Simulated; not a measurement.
**Geometry relaxation of YRh**

YRh (2 atoms in the cell), computed with DFT, PBE, PAW with the program's default frozen-core files, scalar-relativistic, no spin polarisation.

The structure derives from an entry of the Crystallography Open Database. It belongs to a series of runs on one base structure; here: reactant 2 relaxed, PAW files. Figures and captions count atoms from 1; the log counts them from 0 in places.

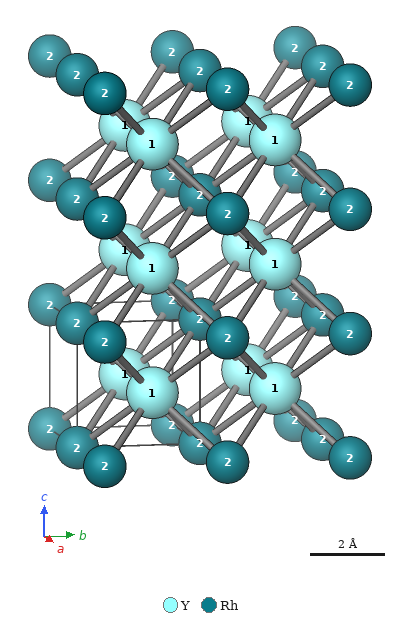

*The starting structure (ball-and-stick view of the cell of the calculation, repeated 2 × 2 × 3, seen slightly off an axis; atoms are numbered from 1 in the order of the input).*

Near neighbours in the crystal (not all of them lie inside the picture): Y has 8 Rh at 2.95 Å; Rh has 8 Y at 2.95 Å.

### Input
```yaml
crystal:
  lattice:
    - [3.407, 0.0, 0.0]
    - [0.0, 3.407, 0.0]
    - [0.0, 0.0, 3.407]
  atoms:
    - { symbol: "Y", position: [0.5, 0.5, 0.5] }
    - { symbol: Rh, position: [0.0, 0.0, 0.0] }
kpoints:
  mp_grid: { grid: [11, 11, 11] }
scf:
  occupations: { method: fermi_dirac, width: 0.05 }
hamiltonian:
  xc: pbe
  pseudopotentials: { kind: paw }
output:
  forces: true
  stress: true
  eigenvalues: true
relax:
  f_tol: 0.005
  max_steps: 50
  cell: {}
```

Hardware: 2 threads of AMD EPYC (Zen 3), 24 GiB of memory available, shared host.

Command:
```bash
dft run input.yaml --threads 2 --pin off --max-ram 5120MiB --backend cpu --events-out ev --progress --plain --runs-dir out
```

### Log
```
Engine: dft, x86_64-unknown-linux-gnu
Pseudopotentials: kind: paw
Pseudopotential: Y, paw, valence charge 11, recommended cutoff 420 eV (normal), Y.paw
Pseudopotential: Rh, paw, valence charge 17, recommended cutoff 420 eV (normal), Rh.paw
Functional definition: PBE
  parameter kappa = 0.804
  parameter beta = 0.06672455060314922
  exchange = pbe_x(kappa = kappa, mu = beta*pi^2/3)
  correlation = pbe_c(beta = beta)
Crystal: 2 atoms, lattice volume = 39.547 Å³
Basis set: ecut = 420 eV, 751 PW (Γ), exchange–correlation on 48×48×48 points (8 copies of the dense FFT grid, shifted against one another)
Bands: 18, of which v1, the nominal top of the filled ones, is band 14 counted from 1 (13 counted from 0)
Symmetry: 48 space group operations
Space group: Pm-3m (ITA 221), of the structure as read, at distance tolerance 3.4e-5 Å
k-points: 56 of 1331
Non-local potential: Y, projectors of the file, l = 0: 3, l = 1: 2, l = 2: 2, l = 3: 1
Non-local potential: Rh, projectors of the file, l = 0: 3, l = 1: 2, l = 2: 2, l = 3: 1
PAW form: soft (Blöchl's): semilocal exchange-correlation on the pseudo side does not see the compensation charge
PAW one-centre angular grid: Y, 590 points (default); XC on 64 Gauss nodes
PAW one-centre angular grid: Rh, 590 points (default); XC on 64 Gauss nodes
Initial density: superposition of atomic densities (neutral atoms: chi_scale 0, normalization atom), corrected by the library's trained network
Initial wavefunctions: pseudopotential atomic-orbital guess
Functional: x = pbe(κ = 0.804, μ = 0.2195149727645171), c = pbe(β = 0.06672455060314922)
SCF iter   1: F=—  HF=-10253.228398 eV  |F-HF|=—  |Δ(HF+E_count)|=         —  Δρ=1.33e-3  dr2=6.19e-4  ethr=1.77e-3  ⟨swp⟩=4.8  Hψ=4210  notcnv=0
preconditioner: auto → none  [metal: Δε(μ)=0.098 eV  Ē_g=11.492 eV  σ=0.050 eV  W_gap=0.41  n_scr=6 (ndim 8)  ℏωp=25.1 eV  f_vac=0.000  D(μ)=0.53/eV (n_scr^D=0)  sad-step TF]
SCF iter   2: F=—  HF=-10253.229796 eV  |F-HF|=—  |Δ(HF+E_count)|=   1.40e-3  Δρ=7.53e-4  dr2=2.53e-4  ethr=2.21e-6  ⟨swp⟩=2.6  Hψ=2255  notcnv=0
SCF iter   3: F=—  HF=-10253.229785 eV  |F-HF|=—  |Δ(HF+E_count)|=   1.11e-5  Δρ=1.49e-4  dr2=6.90e-6  ethr=9.04e-7  ⟨swp⟩=2.3  Hψ=1394  notcnv=0
SCF iter   4: F=—  HF=-10253.229798 eV  |F-HF|=—  |Δ(HF+E_count)|=   1.31e-5  Δρ=5.13e-5  dr2=9.60e-7  ethr=2.47e-8  ⟨swp⟩=2.1  Hψ=1665  notcnv=0
iter 5 did not close the SCF: its close was put off for the readings that it lacked (scf_convergence_deferred on its scf_iter line)
SCF iter   5: F=-10253.229798 eV  HF=-10253.229798 eV  |F-HF|=1.05e-8  |Δ(HF+E_count)|=   1.02e-8  Δρ=9.72e-6  dr2=2.61e-8  ethr=3.43e-9  ⟨swp⟩=2.7  Hψ=1536  notcnv=0
SCF iter   6: F=-10253.229798 eV  HF=-10253.229798 eV  |F-HF|=5.89e-10  |Δ(HF+E_count)|=   1.86e-9  Δρ=2.33e-6  dr2=1.20e-9  ethr=9.32e-11  ⟨swp⟩=2.0  Hψ=3238  notcnv=0
SCF 1 converged in 6 iterations: F = -10253.229798 eV  dr2 = 1.20e-9
  greatest PAW one-centre occupation: 1.000 electrons in one spin orbital (limit 2), on the Rh atom at site 1 (counted from 0), in its partial waves of l = 0
relax step   1: F+E_penalty+E_count = -10253.22979832 eV  Δ(F+E_penalty+E_count) = +0.000e0 eV  max|allowed force component| = 1.920e-29 eV/Å  Δτ_max = 0.0000 Å  P = +2.666 GPa  Ω = 39.547 Å³  (6 SCF iters, dr2 threshold 1.00e-7 eV, accepted)
Crystal: 2 atoms, lattice volume = 41.886 Å³
Basis set: ecut = 420 eV, 799 PW (Γ), exchange–correlation on 48×48×48 points (8 copies of the dense FFT grid, shifted against one another)
Initial density: handed on by an earlier stage of this run
Initial wavefunctions: those handed on with the density
iter 1 solved again at ethr=5.99e-4 eV; its pass at ethr=3.10e-3 eV (dr2=1.68e-1 eV) is discarded
SCF iter   1: F=—  HF=-10253.241664 eV  |F-HF|=—  |Δ(HF+E_count)|=         —  Δρ=1.54e-2  dr2=1.69e-1  ethr=5.99e-4  ⟨swp⟩=1.0  Hψ=5625  notcnv=0
preconditioner: auto → none  [metal: Δε(μ)=0.086 eV  Ē_g=11.358 eV  σ=0.050 eV  W_gap=0.39  n_scr=6 (ndim 8)  ℏωp=24.3 eV  f_vac=0.000  D(μ)=0.55/eV (n_scr^D=0)]
SCF iter   2: F=—  HF=-10253.223037 eV  |F-HF|=—  |Δ(HF+E_count)|=   1.86e-2  Δρ=3.77e-3  dr2=1.28e-2  ethr=5.99e-4  ⟨swp⟩=1.9  Hψ=1183  notcnv=0
SCF iter   3: F=—  HF=-10253.221156 eV  |F-HF|=—  |Δ(HF+E_count)|=   1.88e-3  Δρ=1.05e-3  dr2=5.50e-4  ethr=4.56e-5  ⟨swp⟩=1.7  Hψ=1074  notcnv=0
SCF iter   4: F=—  HF=-10253.221125 eV  |F-HF|=—  |Δ(HF+E_count)|=   3.15e-5  Δρ=2.87e-4  dr2=9.50e-6  ethr=1.97e-6  ⟨swp⟩=1.9  Hψ=1123  notcnv=0
SCF iter   5: F=—  HF=-10253.221125 eV  |F-HF|=—  |Δ(HF+E_count)|=   1.48e-7  Δρ=2.33e-5  dr2=1.33e-7  ethr=3.39e-8  ⟨swp⟩=2.4  Hψ=1540  notcnv=0
SCF iter   6: F=-10253.221125 eV  HF=-10253.221125 eV  |F-HF|=1.20e-9  |Δ(HF+E_count)|=   9.88e-8  Δρ=5.11e-6  dr2=2.82e-9  ethr=4.77e-10  ⟨swp⟩=2.1  Hψ=3634  notcnv=0
the search or the solves at the SCF's close seem to have found levels that the self-consistency loop had missed (the run counts 1). By its estimate they hold under 1e-12 electrons; where the run keeps them, the occupations were computed again with them
SCF 2 converged in 6 iterations: F = -10253.221125 eV  dr2 = 2.82e-9
relax step   2: F+E_penalty+E_count = -10253.22112478 eV  Δ(F+E_penalty+E_count) = +8.674e-3 eV  max|allowed force component| = 1.183e-30 eV/Å  Δτ_max = 0.0000 Å  P = -3.473 GPa  Ω = 41.886 Å³  energy of the carried Pulay correction = -4.955e-4 eV  (6 SCF iters, dr2 threshold 2.00e-7 eV, rejected (line search))
Crystal: 2 atoms, lattice volume = 40.530 Å³
iter 1 solved again at ethr=2.11e-4 eV; its pass at ethr=3.10e-3 eV (dr2=5.91e-2 eV) is discarded
SCF iter   1: F=—  HF=-10253.243456 eV  |F-HF|=—  |Δ(HF+E_count)|=         —  Δρ=8.76e-3  dr2=5.26e-2  ethr=2.11e-4  ⟨swp⟩=1.0  Hψ=5633  notcnv=0
preconditioner: auto → none  [metal: Δε(μ)=0.107 eV  Ē_g=11.397 eV  σ=0.050 eV  W_gap=0.45  n_scr=6 (ndim 8)  ℏωp=24.7 eV  f_vac=0.000  D(μ)=0.52/eV (n_scr^D=0)]
SCF iter   2: F=—  HF=-10253.237818 eV  |F-HF|=—  |Δ(HF+E_count)|=   5.64e-3  Δρ=2.39e-3  dr2=4.91e-3  ethr=1.88e-4  ⟨swp⟩=1.8  Hψ=1115  notcnv=0
SCF iter   3: F=—  HF=-10253.237131 eV  |F-HF|=—  |Δ(HF+E_count)|=   6.87e-4  Δρ=6.12e-4  dr2=1.88e-4  ethr=1.76e-5  ⟨swp⟩=1.7  Hψ=1065  notcnv=0
SCF iter   4: F=—  HF=-10253.237120 eV  |F-HF|=—  |Δ(HF+E_count)|=   1.18e-5  Δρ=1.53e-4  dr2=2.78e-6  ethr=6.70e-7  ⟨swp⟩=2.0  Hψ=1138  notcnv=0
SCF iter   5: F=—  HF=-10253.237134 eV  |F-HF|=—  |Δ(HF+E_count)|=   1.46e-5  Δρ=1.49e-5  dr2=1.00e-7  ethr=9.93e-9  ⟨swp⟩=2.6  Hψ=1640  notcnv=0
SCF iter   6: F=—  HF=-10253.237134 eV  |F-HF|=—  |Δ(HF+E_count)|=   1.33e-8  Δρ=2.37e-6  dr2=6.62e-10  ethr=3.57e-10  ⟨swp⟩=2.3  Hψ=1379  notcnv=0
SCF iter   7: F=-10253.237134 eV  HF=-10253.237134 eV  |F-HF|=5.46e-12  |Δ(HF+E_count)|=  4.62e-10  Δρ=8.06e-8  dr2=2.00e-12  ethr=1.00e-12  ⟨swp⟩=5.9  Hψ=4437  notcnv=0
SCF 3 converged in 7 iterations: F = -10253.237134 eV  dr2 = 2.00e-12
relax step   3: F+E_penalty+E_count = -10253.23713417 eV  Δ(F+E_penalty+E_count) = -7.336e-3 eV  max|allowed force component| = 9.532e-31 eV/Å  Δτ_max = 0.0000 Å  P = -0.145 GPa  Ω = 40.530 Å³  energy of the carried Pulay correction = -2.117e-4 eV  (7 SCF iters, accepted)
Crystal: 2 atoms, lattice volume = 40.477 Å³
iter 1 solved again at ethr=2.86e-7 eV; its pass at ethr=3.10e-3 eV (dr2=8.01e-5 eV) is discarded
SCF iter   1: F=—  HF=-10253.237169 eV  |F-HF|=—  |Δ(HF+E_count)|=         —  Δρ=3.46e-4  dr2=8.22e-5  ethr=2.86e-7  ⟨swp⟩=1.0  Hψ=4625  notcnv=0
preconditioner: auto → none  [metal: Δε(μ)=0.106 eV  Ē_g=11.420 eV  σ=0.050 eV  W_gap=0.44  n_scr=6 (ndim 8)  ℏωp=24.8 eV  f_vac=0.000  D(μ)=0.52/eV (n_scr^D=0)]
SCF iter   2: F=—  HF=-10253.237172 eV  |F-HF|=—  |Δ(HF+E_count)|=   3.15e-6  Δρ=9.17e-5  dr2=7.19e-6  ethr=2.86e-7  ⟨swp⟩=1.2  Hψ=1018  notcnv=0
SCF iter   3: F=—  HF=-10253.237170 eV  |F-HF|=—  |Δ(HF+E_count)|=   1.91e-6  Δρ=2.39e-5  dr2=2.77e-7  ethr=2.57e-8  ⟨swp⟩=1.6  Hψ=1061  notcnv=0
iter 4 did not close the SCF: its close was put off for the readings that it lacked (scf_convergence_deferred on its scf_iter line)
SCF iter   4: F=-10253.237170 eV  HF=-10253.237170 eV  |F-HF|=2.17e-9  |Δ(HF+E_count)|=   1.72e-8  Δρ=5.94e-6  dr2=4.08e-9  ethr=9.90e-10  ⟨swp⟩=2.0  Hψ=1136  notcnv=0
iter 5 did not close the SCF: its close was put off for the readings that it lacked (scf_convergence_deferred on its scf_iter line)
SCF iter   5: F=-10253.237170 eV  HF=-10253.237170 eV  |F-HF|=3.64e-11  |Δ(HF+E_count)|=   2.92e-9  Δρ=5.44e-7  dr2=1.10e-10  ethr=1.46e-11  ⟨swp⟩=2.5  Hψ=1597  notcnv=0
SCF iter   6: F=-10253.237170 eV  HF=-10253.237170 eV  |F-HF|=1.82e-12  |Δ(HF+E_count)|=  3.09e-11  Δρ=9.63e-8  dr2=1.10e-12  ethr=1.00e-12  ⟨swp⟩=1.0  Hψ=2301  notcnv=0
SCF 4 converged in 6 iterations: F = -10253.237170 eV  dr2 = 1.10e-12
relax step   4: F+E_penalty+E_count = -10253.23716988 eV  Δ(F+E_penalty+E_count) = -3.571e-5 eV  max|allowed force component| = 6.771e-30 eV/Å  Δτ_max = 0.0000 Å  P = -0.002 GPa  Ω = 40.477 Å³  energy of the carried Pulay correction = -2.004e-4 eV  (6 SCF iters, dr2 threshold 5.25e-8 eV, accepted)
Initial wavefunctions: pseudopotential atomic-orbital guess (no wavefunctions were taken with the density)
iter 1 solved again at ethr=2.92e-8 eV; its pass at ethr=3.10e-3 eV (dr2=8.18e-6 eV) is discarded
SCF iter   1: F=—  HF=-10253.237278 eV  |F-HF|=—  |Δ(HF+E_count)|=         —  Δρ=2.20e-4  dr2=4.93e-7  ethr=2.92e-8  ⟨swp⟩=3.0  Hψ=6989  notcnv=0
preconditioner: auto → none  [metal: Δε(μ)=0.106 eV  Ē_g=11.421 eV  σ=0.050 eV  W_gap=0.43  n_scr=6 (ndim 8)  ℏωp=24.8 eV  f_vac=0.000  D(μ)=0.52/eV (n_scr^D=0)]
SCF iter   2: F=—  HF=-10253.237344 eV  |F-HF|=—  |Δ(HF+E_count)|=   6.66e-5  Δρ=1.10e-4  dr2=1.14e-7  ethr=1.76e-9  ⟨swp⟩=1.3  Hψ=1150  notcnv=0
SCF iter   3: F=—  HF=-10253.237363 eV  |F-HF|=—  |Δ(HF+E_count)|=   1.81e-5  Δρ=7.06e-6  dr2=6.54e-9  ethr=4.09e-10  ⟨swp⟩=1.0  Hψ=1008  notcnv=0
SCF iter   4: F=—  HF=-10253.237363 eV  |F-HF|=—  |Δ(HF+E_count)|=   5.18e-8  Δρ=1.06e-6  dr2=1.14e-10  ethr=2.33e-11  ⟨swp⟩=2.4  Hψ=1678  notcnv=0
iter 5 did not close the SCF: its close was put off for the readings that it lacked (scf_convergence_deferred on its scf_iter line)
SCF iter   5: F=-10253.237363 eV  HF=-10253.237363 eV  |F-HF|=3.64e-12  |Δ(HF+E_count)|=   1.03e-9  Δρ=7.80e-8  dr2=1.13e-12  ethr=1.00e-12  ⟨swp⟩=1.0  Hψ=1019  notcnv=0
SCF iter   6: F=-10253.237363 eV  HF=-10253.237363 eV  |F-HF|=0.00e0  |Δ(HF+E_count)|=    0.00e0  Δρ=1.73e-8  dr2=3.24e-14  ethr=1.00e-12  ⟨swp⟩=3.7  Hψ=3893  notcnv=0
SCF 5 converged in 6 iterations: F = -10253.237363 eV  dr2 = 3.24e-14
relax step   5: F+E_penalty+E_count = -10253.23736256 eV  Δ(F+E_penalty+E_count) = -1.927e-4 eV  max|allowed force component| = 2.695e-30 eV/Å  Δτ_max = 0.0000 Å  P = -0.005 GPa  Ω = 40.477 Å³  stress off target by 4.63e-3 GPa  SCF on the basis re-selected at this cell (its energy is not comparable with the rows above)  (6 SCF iters)
```

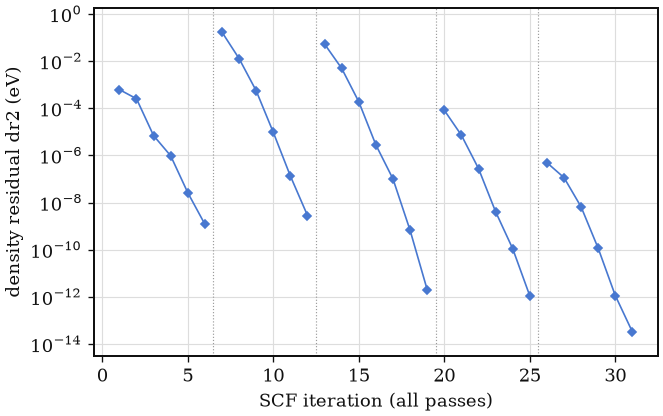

*Convergence of the self-consistent field: density residual dr2 against the SCF iteration. The dotted lines part the SCF passes of the relaxation: geometry steps, rejected trials and re-solves on a re-selected basis.*

The 5 passes take 6 to 7 iterations each, 31 in all.

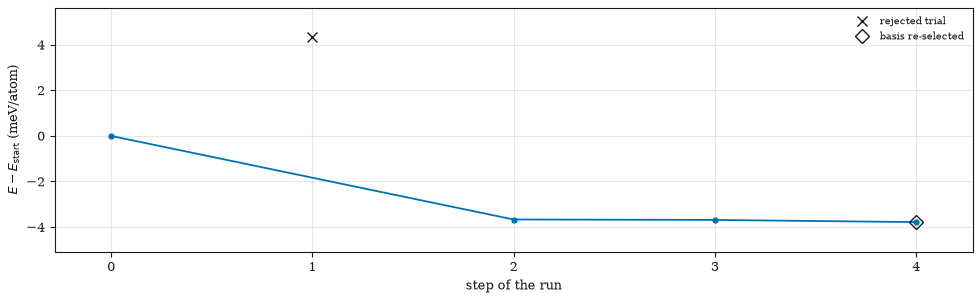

*Progress of the relaxation, step by step (the first geometry is step 0 here and step 1 in the log).*

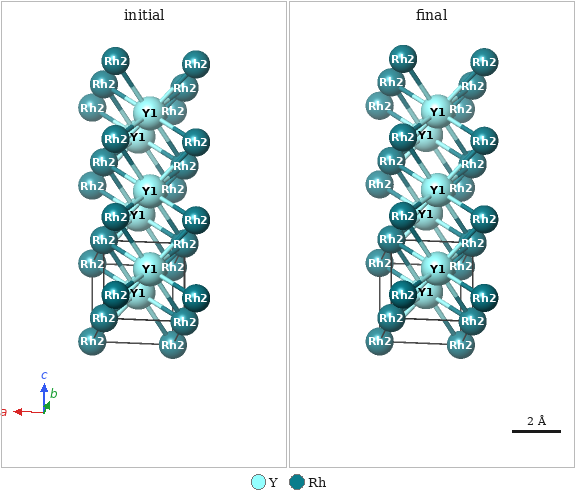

*Before (left) and after (right) the relaxation, at one scale (ball-and-stick view of the cell of the calculation, repeated 1 × 2 × 3, seen at an oblique angle).*

Over 3 geometry steps the energy falls by 3.7 meV per atom. All forces vanish by symmetry, so only the cell relaxes. Pressure: 2.67 GPa at the start and 0.00 GPa at the end. The line search rejected the trial step at point 1 (counted from 0) and went back. No atom moves by more than 0.005 Å relative to the cell. The drawn cell changes as follows: a = b = c 3.407 → 3.433 Å (+0.8 %); the volume changes by +2.4 %. Among the contacts that change: Y1–Rh2 2.951 → 2.973 Å. The space group stays Pm-3m (No. 221). A last SCF at the same geometry on a re-selected plane-wave basis shifts the energy by −0.1 meV per atom. (Atoms are counted from 1 in the order of the input.)

```
basis re-selected at this cell: Δ(F+E_penalty+E_count) = -1.927e-4 eV, ΔP = -0.003 GPa vs the last step (what re-selecting the basis moved, of the pressure what is left beyond the Pulay correction that the steps carried, after the strain that the cell walked since its last selection, with what the two solves' SCF thresholds leave and, on support functions, any second-order correction that the steps lacked; it is no measure of the basis error at this ecutwfc). This SCF's stress stands 4.63e-3 GPa from its target on what of the cell is left free (relax.cell.stress_tol is 5.00e-2 GPa) and its largest allowed force component is 2.70e-30 eV/Å (relax.f_tol is 5.00e-3 eV/Å): within both
SCF converged after 6 iterations
Free energy (F): -10253.237363 eV
Harris-Foulkes:  -10253.237363 eV  (|F-HF|=0.00e0)
Internal energy: -10253.232715 eV  (E = F + TS)
E sigma→0 (E₀):  -10253.235039 eV
Entropy (-TS):   -0.004648 eV (-2.324 meV/atom)
Fermi energy:    15.234840 eV
--- Per-component energies (eV) ---
  E_band       = -250.358819
  E_kinetic    = 881.556452
  E_local      = -2594.167286  (includes V_loc(G=0)·N_el)
  E_nonlocal   = 407.217006
  E_hartree    = 930.384428
  E_xc         = -396.247906
  E_vxc        = -478.900560  (∫ρ·V_xc dr)
  E_paw        = -6413.702677  (= ΣΔE_a)
  E_vpaw       = -326.834161  (= ΣTr[D̂ρ^β])
  E_aug_tail   = 0.000878  (compensation charges beyond the density's cutoff)
  E_ewald      = -3068.273610
  E_smearing   = -0.004648  (= −TS)
  E_closure    = -0.000000  (closes the sum)
  Σ components = -10253.237363   (vs F -10253.237363, Δ=0.00e0)
--- Forces (eV/Å), atoms counted from 1 ---
  atom   1  Y     -0.00000000    -0.00000000     0.00000000
  atom   2  Rh     0.00000000    -0.00000000    -0.00000000
  max |Σ_I F_I| component: 5.13e-30 eV/Å
--- Stress (GPa, compression-positive) ---
       -0.004625      -0.000000      -0.000000
       -0.000000      -0.004625       0.000000
       -0.000000       0.000000      -0.004625
  P = ⅓ Tr σ = -0.0046 GPa (-0.046 kbar)
--- Band table (eV; the first three rows and the last of 56) ---
  k-point 0: bands = ["-62.7238", "-30.6330", "-30.6330", "-30.6330", "-26.9753", "-6.8004", "-6.8004", "-6.8004", "9.4279", "11.4689", "11.4689", "13.6147", "13.6147", "13.6147", "17.4171", "17.4171", "21.0051", "21.0051"]
  k-point 1: bands = ["-62.7237", "-30.6357", "-30.6328", "-30.6328", "-26.9714", "-6.8431", "-6.7981", "-6.7981", "9.5821", "11.5271", "11.5691", "13.5991", "13.5991", "13.6384", "17.2939", "17.4570", "20.3684", "20.3684"]
  k-point 2: bands = ["-62.7234", "-30.6430", "-30.6323", "-30.6323", "-26.9607", "-6.9557", "-6.7920", "-6.7920", "10.0243", "11.6945", "11.8412", "13.5604", "13.5604", "13.7036", "16.9558", "17.4872", "19.3811", "19.3811"]
  k-point 55: bands = ["-62.7203", "-30.6546", "-30.6546", "-30.6546", "-26.8621", "-7.1761", "-7.1761", "-7.1751", "12.7490", "12.8445", "12.8445", "14.0521", "14.0521", "14.2317", "14.9239", "14.9239", "20.4058", "21.5651"]
--- Relaxed structure (4 steps of the walk, 3 accepted, 1 SCFs on fresh bases) ---
  F+E_penalty+E_count = -10253.23736256 eV   max|allowed force component| = 2.695e-30 eV/Å   (the final SCF, on the basis selected at the relaxed cell)
  cell:  # Å, volume = 40.4770 Å³
    - [3.4334930018804948, -1.2037062152420224e-34, 3.891983429282539e-34]
    - [7.222237291452134e-35, 3.4334930018804948, 6.419766481290786e-35]
    - [3.891983429282539e-34, 6.419766481290786e-35, 3.4334930018804948]
  atoms:
    - { symbol: Y, position: [0.5, 0.5, 0.5] }
    - { symbol: Rh, position: [-5.891012952642304e-47, -2.677733160291956e-48, -2.1421865282335652e-48] }
```

### Trajectory as extended XYZ (Å, eV, eV/Å), 5 frames, from step=1 to step=5
```
2
Lattice="3.4070 0.0000 0.0000 0.0000 3.4070 0.0000 0.0000 0.0000 3.4070" Properties=species:S:1:pos:R:3:forces:R:3 step=1 energy=-10253.22980 pressure_GPa=2.67
Y     1.7035    1.7035    1.7035    0.0000   0.0000   0.0000
Rh    0.0000    0.0000    0.0000    0.0000   0.0000   0.0000
2
Lattice="3.4729 0.0000 0.0000 0.0000 3.4729 0.0000 0.0000 0.0000 3.4729" Properties=species:S:1:pos:R:3:forces:R:3 step=2 energy=-10253.22113 pressure_GPa=-3.47 accepted=F
Y     1.7364    1.7364    1.7364    0.0000   0.0000   0.0000
Rh    0.0000    0.0000    0.0000    0.0000   0.0000   0.0000
2
Lattice="3.4350 0.0000 0.0000 0.0000 3.4350 0.0000 0.0000 0.0000 3.4350" Properties=species:S:1:pos:R:3:forces:R:3 step=3 energy=-10253.23713 pressure_GPa=-0.14
Y     1.7175    1.7175    1.7175    0.0000   0.0000   0.0000
Rh    0.0000    0.0000    0.0000    0.0000   0.0000   0.0000
2
Lattice="3.4335 0.0000 0.0000 0.0000 3.4335 0.0000 0.0000 0.0000 3.4335" Properties=species:S:1:pos:R:3:forces:R:3 step=4 energy=-10253.23717 pressure_GPa=-0.00
Y     1.7167    1.7167    1.7167    0.0000   0.0000   0.0000
Rh    0.0000    0.0000    0.0000    0.0000   0.0000   0.0000
2
Lattice="3.4335 0.0000 0.0000 0.0000 3.4335 0.0000 0.0000 0.0000 3.4335" Properties=species:S:1:pos:R:3:forces:R:3 step=5 energy=-10253.23736 pressure_GPa=-0.00
Y     1.7167    1.7167    1.7167    0.0000   0.0000   0.0000
Rh    0.0000    0.0000    0.0000    0.0000   0.0000   0.0000
```

### Key numbers

| quantity | value |
| --- | --- |
| outcome | converged |
| space group (tolerance 0.01 Å) | Pm-3m (221) |
| electrons treated | 28 |
| free energy | −10253.2374 eV |
| Fermi energy | 15.235 eV |
| pressure | 0.00 GPa |
| final volume | 40.48 Å³ |
| largest force (length of the vector) at the end | under 0.001 eV/Å |
| final cell | a = 3.433 Å, b = 3.433 Å, c = 3.433 Å, α = 90.00°, β = 90.00°, γ = 90.00° |
| wall time | 4.4 s (CPU time 8.3 s) |
| peak memory | 0.42 GiB |
